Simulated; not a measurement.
## Single-point calculation, with input and output: LaIn₁₂Ga₁₁N₂₄ (charge −1) (part 1 of 3)

The run: single-point calculation of LaIn₁₂Ga₁₁N₂₄ (defect cell, 48 atoms in the cell, total charge −1). Method and program: DFT PBE, scalar-relativistic, plane waves, PAW, spin-polarised.

The structure derives from a Materials Project entry.

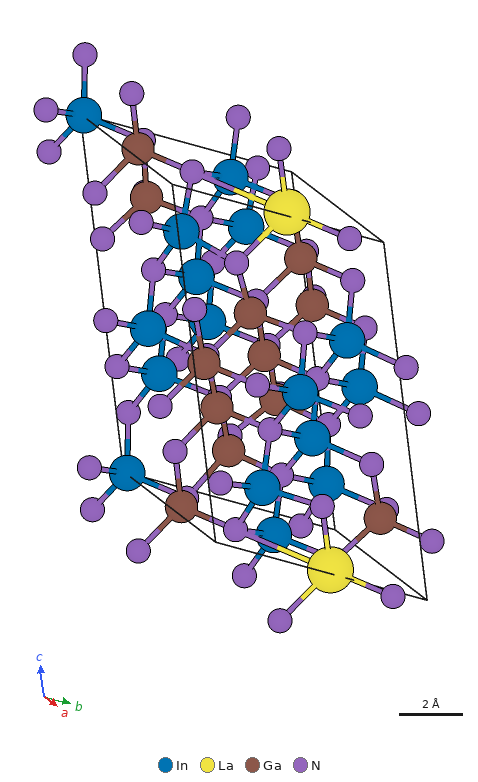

Fig. 1: The structure (ball-and-stick view of the cell of the calculation, seen slightly off an axis; bonded neighbours outside the cell are drawn too). An atom can appear more than once, as a periodic image.

Input file
```yaml
crystal:
  lattice:
    - [-5.098932, 2.94387, -5.551613]
    - [5.098932, -2.94387, -5.551613]
    - [-5.098932, -8.83161, 5.551613]
  atoms:
    - { symbol: In, position: [0.4846030093, 0.4994537833, -0.0002333532] }
    - { symbol: In, position: [0.0067935333, 0.0145552529, -0.0002147511] }
    - { symbol: In, position: [0.6608384378, 0.1557572847, 0.8268839995] }
    - { symbol: In, position: [0.174691599, 0.6731904394, 0.8287211704] }
    - { symbol: In, position: [0.8335035013, 0.8307841367, 0.6660356778] }
    - { symbol: In, position: [0.3353157342, 0.3353058673, 0.6651706086] }
    - { symbol: In, position: [0.0029313061, 0.5009417318, 0.5008367139] }
    - { symbol: In, position: [0.5018278576, -0.0001504408, 0.4986679649] }
    - { symbol: In, position: [0.1672338405, 0.1645148537, 0.3334958768] }
    - { symbol: In, position: [0.6699309916, 0.669911872, 0.334359653] }
    - { symbol: In, position: [0.3457401238, 0.8442050909, 0.1707853796] }
    - { symbol: In, position: [0.8336931728, 0.3286675541, 0.1726293597] }
    - { symbol: La, position: [0.9122928947, 0.5808559368, -0.0002902505], spin: 0.2 }
    - { symbol: Ga, position: [0.4188909222, 0.0913410135, -0.0002340913] }
    - { symbol: Ga, position: [0.081233579, 0.2420924808, 0.8212644101] }
    - { symbol: Ga, position: [0.5768315995, 0.7577775205, 0.8328775503] }
    - { symbol: Ga, position: [0.2506635788, 0.9195958722, 0.6638220338] }
    - { symbol: Ga, position: [0.750282914, 0.4078963202, 0.6574247557] }
    - { symbol: Ga, position: [0.4209831735, 0.5850425583, 0.5024870586] }
    - { symbol: Ga, position: [0.9182494464, 0.0822991699, 0.4970207207] }
    - { symbol: Ga, position: [0.5865768244, 0.2555314379, 0.335664599] }
    - { symbol: Ga, position: [0.0926034214, 0.7502462731, 0.3420611495] }
    - { symbol: Ga, position: [0.7437448508, 0.9246628022, 0.1666344908] }
    - { symbol: Ga, position: [0.259724071, 0.4206172033, 0.1782585579] }
    - { symbol: "N", position: [0.6005098976, 0.2682313106, -0.000250776] }
    - { symbol: "N", position: [0.1198051326, 0.7864020329, -0.0002399038], spin: 0.2 }
    - { symbol: "N", position: [0.7628895815, 0.922547603, 0.8342849082] }
    - { symbol: "N", position: [0.2537686658, 0.4258940681, 0.828268712] }
    - { symbol: "N", position: [0.9269229249, 0.5913761096, 0.6667970832] }
    - { symbol: "N", position: [0.4234925131, 0.0936316027, 0.6623506542] }
    - { symbol: "N", position: [0.0932292792, 0.2596036369, 0.4992579176] }
    - { symbol: "N", position: [0.5937511026, 0.7601100686, 0.5002760584] }
    - { symbol: "N", position: [0.2598826438, 0.9243435789, 0.3327005913] }
    - { symbol: "N", position: [0.7608939483, 0.4310454623, 0.3371747885] }
    - { symbol: "N", position: [0.4252893116, 0.5973808148, 0.1712693776] }
    - { symbol: "N", position: [0.9283640933, 0.0880826563, 0.1652648942] }
    - { symbol: "N", position: [0.6574505832, 0.7157868506, -0.0002378313], spin: 0.2 }
    - { symbol: "N", position: [0.2025349559, 0.2105234484, -0.0002499814] }
    - { symbol: "N", position: [0.8545823403, 0.3277599377, 0.8049477797], spin: 0.2 }
    - { symbol: "N", position: [0.3646328378, 0.8764615516, 0.8301355632] }
    - { symbol: "N", position: [0.0308998976, 0.0229650414, 0.6602499268] }
    - { symbol: "N", position: [0.5349431527, 0.5323677801, 0.6682645007] }
    - { symbol: "N", position: [0.2037844883, 0.6989773901, 0.5063103989] }
    - { symbol: "N", position: [0.6972147936, 0.192395013, 0.4931696814] }
    - { symbol: "N", position: [0.3704013746, 0.3624794456, 0.3392714141] }
    - { symbol: "N", position: [0.8664489994, 0.8638774266, 0.3312586166] }
    - { symbol: "N", position: [0.5342518621, 0.0460878868, 0.1693681352] }
    - { symbol: "N", position: [0.0493480486, 0.5226030315, 0.1945002126], spin: 0.2 }
magnetization:
  spin_polarized: true
total_charge: -1
basis:
  ecutwfc: 420
  fft_grid_basis: typed
kpoints:
  mp_grid: { grid: [2, 2, 2] }
hamiltonian:
  xc: pbe
  pseudopotentials: { kind: paw }
scf:
  occupations: { method: gaussian, width: 0.05 }
output:
  forces: true
  stress: false
  eigenvalues: true
  bader: true
  write_density: true
  volumetric_format: npy
  populations: true
```

Run on 8 threads of Arm Neoverse N1, 98 GiB of memory available, shared host.

Run as:
```bash
dft run input.yaml --threads 8 --pin off --max-ram 16384MiB --backend cpu --events-out ev --progress --plain --runs-dir out
```

The program's output
```
La: projections on atomic orbitals take those of the free atom [Kr 4d10] 4f0 5s2 5p6 5d1 6s2, of charge +0.00 (hamiltonian.pseudopotentials.projection_atoms); the dataset's partial waves leave at most 1.9e-5 of an orbital's norm unspanned inside its sphere
Engine: dft, aarch64-unknown-linux-gnu
Pseudopotentials: kind: paw
Pseudopotential: In, paw, valence charge 13, recommended cutoff 420 eV (normal), In.paw
Pseudopotential: La, paw, valence charge 11, recommended cutoff 420 eV (normal), La.paw
Pseudopotential: Ga, paw, valence charge 13, recommended cutoff 420 eV (normal), Ga.paw
Pseudopotential: N, paw, valence charge 5, recommended cutoff 420 eV (normal), N.paw
Functional definition: PBE
  parameter kappa = 0.804
  parameter beta = 0.06672455060314922
  exchange = pbe_x(kappa = kappa, mu = beta*pi^2/3)
  correlation = pbe_c(beta = beta)
Crystal: 48 atoms, lattice volume = 666.664 Å³
Basis set: ecut = 420 eV, 13015 PW (Γ), exchange–correlation on 120×120×160 points (8 copies of the dense FFT grid, shifted against one another)
Bands: 264, of which v1, the nominal top of the filled ones, is band 216 counted from 1 (215 counted from 0)
Symmetry: 1 space group operations
Space group: P1 (ITA 1), of the structure as read, at distance tolerance 8.7e-5 Å
Magnetic group: BNS 1.1 (UNI 1), of the structure as read, at distance tolerance 8.7e-5 Å
k-points: 8
Non-local potential: In, projectors of the file, l = 0: 2, l = 1: 2, l = 2: 2, l = 3: 2
Non-local potential: La, projectors of the file, l = 0: 3, l = 1: 2, l = 2: 2, l = 3: 3
Non-local potential: Ga, projectors of the file, l = 0: 2, l = 1: 2, l = 2: 3, l = 3: 1
Non-local potential: N, projectors of the file, l = 0: 2, l = 1: 2, l = 2: 1
PAW form: soft (Blöchl's): semilocal exchange-correlation on the pseudo side does not see the compensation charge
PAW one-centre angular grid: In, 590 points (default); XC on 64 Gauss nodes
PAW one-centre angular grid: La, 590 points (default); XC on 64 Gauss nodes
PAW one-centre angular grid: Ga, 590 points (default); XC on 64 Gauss nodes
PAW one-centre angular grid: N, 110 points (default); XC on 64 Gauss nodes
Initial density: superposition of atomic densities (chi_scale 0.1, normalization cell, long waves kept (reshape's long-wave potential 0.22 eV rms))
Starting moments: Σ|m| = 1 μB on 5 of 48 sites
Initial wavefunctions: pseudopotential atomic-orbital guess
Functional: x = pbe(κ = 0.804, μ = 0.2195149727645171), c = pbe(β = 0.06672455060314922)
SCF iter   1: F=—  HF=-124250.464938 eV  |F-HF|=—  |Δ(HF+E_count)|=         —  Δρ=5.15e-2 (↑5.15e-2 ↓4.20e-2)  dr2=1.01e2  dr2_m=5.14e-1  M=0.827 μB ∫|m|=0.898 μB  β_m=0.30  ethr=3.10e-3  ⟨swp⟩=6.0  Hψ=17639  notcnv=0  defer=8
Mixer restart at iter 1: flushing history
preconditioner: auto → Kerker (q_TF=auto, 2.537 Å⁻¹)  [metal: Δε(μ)=0.009 eV  Ē_g=14.231 eV  σ=0.050 eV  W_gap=0.10  n_scr=192 (ndim 8)  ℏωp=29.8 eV  f_vac=0.000  D(μ)=27.75/eV (n_scr^D=220)]
spin=Collinear: Kerker preconditioning applied to the charge; magnetization (m = ρ↑ − ρ↓) channel mixes plain (no charge-response kernel on spin).
SCF iter   2: F=—  HF=-124243.156319 eV  |F-HF|=—  |Δ(HF+E_count)|=    7.31e0  Δρ=2.59e-2 (↑2.59e-2 ↓2.59e-2)  dr2=2.33e1  dr2_m=1.38e-1  M=0.110 μB ∫|m|=0.155 μB  β_m=0.36  ethr=3.10e-3  ⟨swp⟩=4.2  Hψ=8644  notcnv=0  defer=617
SCF iter   3: F=—  HF=-124246.576862 eV  |F-HF|=—  |Δ(HF+E_count)|=    3.42e0  Δρ=1.63e-2 (↑1.56e-2 ↓1.63e-2)  dr2=1.11e1  dr2_m=3.60e-2  M=0.092 μB ∫|m|=0.133 μB  β_m=0.51  ethr=3.10e-3  ⟨swp⟩=2.8  Hψ=5822  notcnv=0  defer=635
SCF iter   4: F=—  HF=-124248.957763 eV  |F-HF|=—  |Δ(HF+E_count)|=    2.38e0  Δρ=7.22e-3 (↑7.06e-3 ↓7.22e-3)  dr2=4.67e0  dr2_m=7.93e-4  M=0.051 μB ∫|m|=0.066 μB  β_m=0.69  ethr=2.57e-3  ⟨swp⟩=2.2  Hψ=5532  notcnv=0  defer=688
SCF iter   5: F=—  HF=-124247.990379 eV  |F-HF|=—  |Δ(HF+E_count)|=   9.67e-1  Δρ=4.15e-3 (↑4.15e-3 ↓3.41e-3)  dr2=1.36e0  dr2_m=4.52e-3  M=0.009 μB ∫|m|=0.034 μB  β_m=0.85  ethr=1.08e-3  ⟨swp⟩=2.1  Hψ=5164  notcnv=0  defer=694
SCF iter   6: F=—  HF=-124248.234802 eV  |F-HF|=—  |Δ(HF+E_count)|=   2.44e-1  Δρ=2.59e-3 (↑2.59e-3 ↓1.67e-3)  dr2=4.24e-1  dr2_m=2.54e-3  M=-0.004 μB ∫|m|=0.013 μB  β_m=0.76  ethr=3.16e-4  ⟨swp⟩=4.0  Hψ=7087  notcnv=0  defer=675
SCF iter   7: F=—  HF=-124248.183313 eV  |F-HF|=—  |Δ(HF+E_count)|=   5.15e-2  Δρ=1.85e-3 (↑1.85e-3 ↓1.06e-3)  dr2=1.90e-1  dr2_m=1.64e-3  M=-0.005 μB ∫|m|=0.009 μB  β_m=0.72  ethr=9.83e-5  ⟨swp⟩=2.7  Hψ=7421  notcnv=0  defer=675
preconditioner: auto → Resta (q_TF=auto, 2.537 Å⁻¹)  ε∞=5.0  [insulator: Δε(μ)=0.539 eV  Ē_g=14.843 eV  σ=0.050 eV  W_gap=0.64  n_scr=192 (ndim 8)  ℏωp=29.8 eV  f_vac=0.006  D(μ)=8.60/eV (n_scr^D=32)  ε∞_Penn≈5.0]
spin=Collinear: Resta preconditioning applied to the charge; magnetization (m = ρ↑ − ρ↓) channel mixes plain (no charge-response kernel on spin).
SCF iter   8: F=—  HF=-124248.148778 eV  |F-HF|=—  |Δ(HF+E_count)|=   3.45e-2  Δρ=9.86e-4 (↑9.86e-4 ↓5.85e-4)  dr2=2.45e-2  dr2_m=5.60e-4  M=-0.004 μB ∫|m|=0.006 μB  β_m=0.72  ethr=4.40e-5  ⟨swp⟩=3.5  Hψ=7593  notcnv=0  defer=676
SCF iter   9: F=—  HF=-124248.144227 eV  |F-HF|=—  |Δ(HF+E_count)|=   4.55e-3  Δρ=4.91e-4 (↑4.91e-4 ↓3.13e-4)  dr2=7.67e-3  dr2_m=1.16e-4  M=-0.002 μB ∫|m|=0.004 μB  β_m=0.67  ethr=5.68e-6  ⟨swp⟩=2.4  Hψ=7926  notcnv=0  defer=673
SCF iter  10: F=—  HF=-124248.142723 eV  |F-HF|=—  |Δ(HF+E_count)|=   1.50e-3  Δρ=1.40e-4 (↑1.40e-4 ↓1.40e-4)  dr2=6.21e-4  dr2_m=2.93e-6  M=-0.001 μB ∫|m|=0.002 μB  β_m=0.70  ethr=1.78e-6  ⟨swp⟩=2.1  Hψ=7762  notcnv=0  defer=673
SCF iter  11: F=—  HF=-124248.142888 eV  |F-HF|=—  |Δ(HF+E_count)|=   1.65e-4  Δρ=3.94e-5 (↑3.86e-5 ↓3.94e-5)  dr2=4.47e-5  dr2_m=6.81e-8  M=-0.001 μB ∫|m|=0.001 μB  β_m=0.80  ethr=1.44e-7  ⟨swp⟩=2.0  Hψ=7692  notcnv=0  defer=673
SCF iter  12: F=—  HF=-124248.142936 eV  |F-HF|=—  |Δ(HF+E_count)|=   4.76e-5  Δρ=2.25e-5 (↑2.25e-5 ↓2.22e-5)  dr2=1.48e-5  dr2_m=7.61e-9  M=-0.000 μB ∫|m|=0.000 μB  β_m=0.74  ethr=1.04e-8  ⟨swp⟩=2.0  Hψ=7662  notcnv=0  defer=673
SCF iter  13: F=—  HF=-124248.142936 eV  |F-HF|=—  |Δ(HF+E_count)|=   4.71e-7  Δρ=1.28e-5 (↑1.26e-5 ↓1.28e-5)  dr2=4.93e-6  dr2_m=2.61e-9  M=-0.000 μB ∫|m|=0.000 μB  β_m=0.66  ethr=3.45e-9  ⟨swp⟩=2.0  Hψ=7454  notcnv=0  defer=673
SCF iter  14: F=—  HF=-124248.142936 eV  |F-HF|=—  |Δ(HF+E_count)|=   4.10e-8  Δρ=3.93e-6 (↑3.78e-6 ↓3.93e-6)  dr2=5.02e-7  dr2_m=5.68e-10  M=-0.000 μB ∫|m|=0.000 μB  β_m=0.81  ethr=1.14e-9  ⟨swp⟩=2.0  Hψ=7228  notcnv=0  defer=673
SCF iter  15: F=—  HF=-124248.142936 eV  |F-HF|=—  |Δ(HF+E_count)|=   1.81e-7  Δρ=1.86e-6 (↑1.86e-6 ↓1.85e-6)  dr2=1.09e-7  dr2_m=4.58e-11  M=-0.000 μB ∫|m|=0.000 μB  β_m=0.69  ethr=1.16e-10  ⟨swp⟩=2.0  Hψ=7678  notcnv=0  defer=673
SCF iter  16: F=-124248.142936 eV  HF=-124248.142936 eV  |F-HF|=9.60e-10  |Δ(HF+E_count)|=   1.59e-9  Δρ=4.69e-7 (↑4.69e-7 ↓4.63e-7)  dr2=6.95e-9  dr2_m=9.42e-12  M=-0.000 μB ∫|m|=0.000 μB  ethr=2.32e-11  ⟨swp⟩=12.1  Hψ=22197  notcnv=0
SCF 1 converged in 16 iterations: F = -124248.142936 eV  dr2 = 6.95e-9
  greatest PAW one-centre occupation: 0.995 electrons in one spin orbital (limit 2), on the Ga atom at site 20 (counted from 0), in its partial waves of l = 2
```

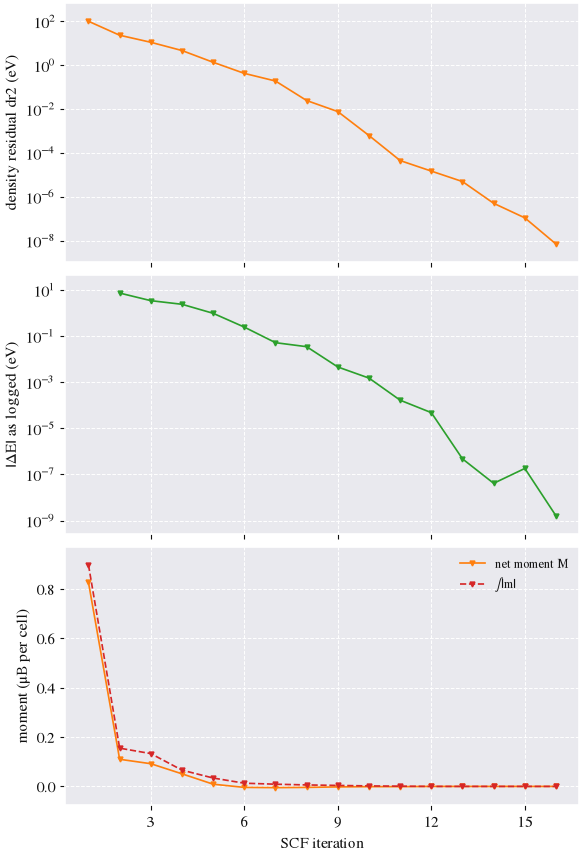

Fig. 2: Convergence of the self-consistent field: density residual dr2, size of the energy change and magnetic moment against the SCF iteration. The residual falls at every step. The net moment goes from 0.8 to 0.0 μB per cell, and ∫|m| falls to zero.

```
WARN: the starting moments were not kept: the SCF closed with an absolute magnetisation of 7.1e-6 μB, where they sum to 1 μB in size (5 sites). That is at most 0.1 of that sum. Measured as dr2_m measures the in/out step, that magnetisation stands 1.5e-12 eV from none, at or under the dr2_threshold of 1.0e-7 eV: it is no larger than a step whose dr2_m would equal this threshold. The system may hold no moment; this SCF shows only that its start led to no more than that. To try another start: raise the starting moments (crystal.atoms[].spin, magnetization.per_species, magnetization.initial_magnetization, or on a non-collinear deck that types none of these the spinor_matrix: blocks that start its atoms; where the total moment is fixed, keep their sum and leave initial_magnetization as it is; typed ones take the place of any that the run laid by itself, positive ones on a crystal's lanthanoids without a Hubbard term where scf.initial_density.shell_occupations: [] is typed) or, if the notice of its spin-set hold's release reads "site moments contracting" or "site moments show no strong build", lengthen the hold (scf.mixing.spin_hold: { on: { confirm: 4 } }). Each may lead to a state that holds a moment. A second SCF, from the converged charge density, with the starting moments and any scf.initial_density.shell_occupations laid on it anew, would have followed, and was not run: the deck does not ask for one (magnetization.retry_lost_moments is false, the default). To let it run, set magnetization.retry_lost_moments: true and run the deck again, where that key's refused combinations let it; where memory then withholds it, that run's warning says so.
SCF converged after 16 iterations
Magnetization: -0.0000 μB (215.5000 up, 215.5000 down)
Absolute magnetization: 0.0000 μB (∫|ρ↑−ρ↓|, with the PAW one-centre terms)
Spin contamination: 0.0000 ħ² per cell (⟨S²⟩ above its minimum at these occupations)
Per-site moments (μB) at R_I (Å): [(-8.06502406522091e-11, 0.8711697770262352), (1.5435928281219442e-9, 0.8695104718989957), (-3.020481982697493e-9, 0.8692700231400246), (5.4378773585590225e-9, 0.8665878488674968), (5.878163024257491e-9, 0.8744081249621746), (5.387707102319503e-9, 0.8723402860925883), (5.690380065704878e-9, 0.8741074327930826), (5.450712495486761e-9, 0.8741169852588514), (6.0271233632731275e-9, 0.8744429374298007), (5.712914949865143e-9, 0.8723288587919922), (5.312805527606024e-9, 0.8665782125575899), (-2.5524916429905007e-9, 0.8692824839677482), (1.329566278547205e-7, 0.9458170389203057), (-1.134778712736691e-8, 0.8211192333951933), (-3.3149037890443815e-10, 0.800995162957879), (5.806338340398287e-9, 0.8018779153268768), (4.719582820245226e-9, 0.797732998180098), (1.499080986745949e-8, 0.8043644334772118), (9.372456591692671e-9, 0.8016938843028071), (8.926473020000716e-9, 0.801697115394333), (4.625333703505334e-9, 0.797699648347375), (1.5068124331351573e-8, 0.8043371700523153), (5.615540966448651e-9, 0.8018354732049381), (-3.7997502345469766e-10, 0.8009543923502598), (1.7529966910779395e-7, 0.8211192333951933), (-2.535723047066083e-7, 0.8665782125575899), (-1.2027609615802285e-7, 0.8018779153268768), (-1.5156114290193635e-7, 0.800995162957879), (-2.5207074986557484e-7, 0.8043644334772118), (1.217974006476263e-8, 0.797732998180098), (-8.628927159928675e-8, 0.801697115394333), (-8.522335273962287e-8, 0.8016938843028071), (-2.5431980535668615e-7, 0.8043371700523153), (1.492400278656503e-8, 0.797699648347375), (-1.525899341147521e-7, 0.8009543923502598), (-1.2361658690777222e-7, 0.8018354732049381), (-2.501118772251186e-7, 0.8171385841561273), (-4.416260788147504e-8, 0.8447473008707476), (-3.1802399518489943e-7, 0.8133751558739615), (-3.7621149155013926e-8, 0.8263521143766321), (-7.966492978358837e-8, 0.8263629108500824), (-3.3928504663402136e-7, 0.8410473938130749), (-1.739603110299469e-7, 0.8249345362792255), (-1.6947715692918317e-7, 0.8249681442952529), (-8.394239096145458e-8, 0.8263524026715122), (-3.3624120147969875e-7, 0.8409572616855476), (-3.492047903708613e-8, 0.826304251433798), (-3.1599854897105196e-7, 0.8134179869352427)]
Free energy (F): -124248.142936 eV
Harris-Foulkes:  -124248.142936 eV  (|F-HF|=9.60e-10)
Internal energy: -124248.131380 eV  (E = F + TS)
E sigma→0 (E₀):  -124248.137158 eV
Entropy (-TS):   -0.011556 eV (-0.241 meV/atom)
Fermi energy:    11.949342 eV
--- Per-component energies (eV) ---
  E_band       = -116.968653
  E_kinetic    = 7534.419032
  E_local      = -38272.814216  (includes V_loc(G=0)·N_el)
  E_nonlocal   = 10345.600454
  E_hartree    = 16452.031082
  E_xc         = -4918.329191
  E_vxc        = -3806.827816  (∫ρ·V_xc dr)
  E_paw        = -80291.140056  (= ΣΔE_a)
  E_vpaw       = -8821.409673  (= ΣTr[D̂ρ^β])
  E_aug_tail   = 0.001373  (compensation charges beyond the density's cutoff)
  E_ewald      = -35097.899858
  E_smearing   = -0.011556  (= −TS)
  E_closure    = -0.000000  (closes the sum)
  E_deformation_potential = -17.411268  (in the stress; not in F)
  Σ components = -124248.142936   (vs F -124248.142936, Δ=0.00e0)
```

Run time: the run behind this (48 atoms in its input) took 4.3 min on 8 threads of Arm Neoverse N1. The machine was shared with other jobs. The program was a development build.
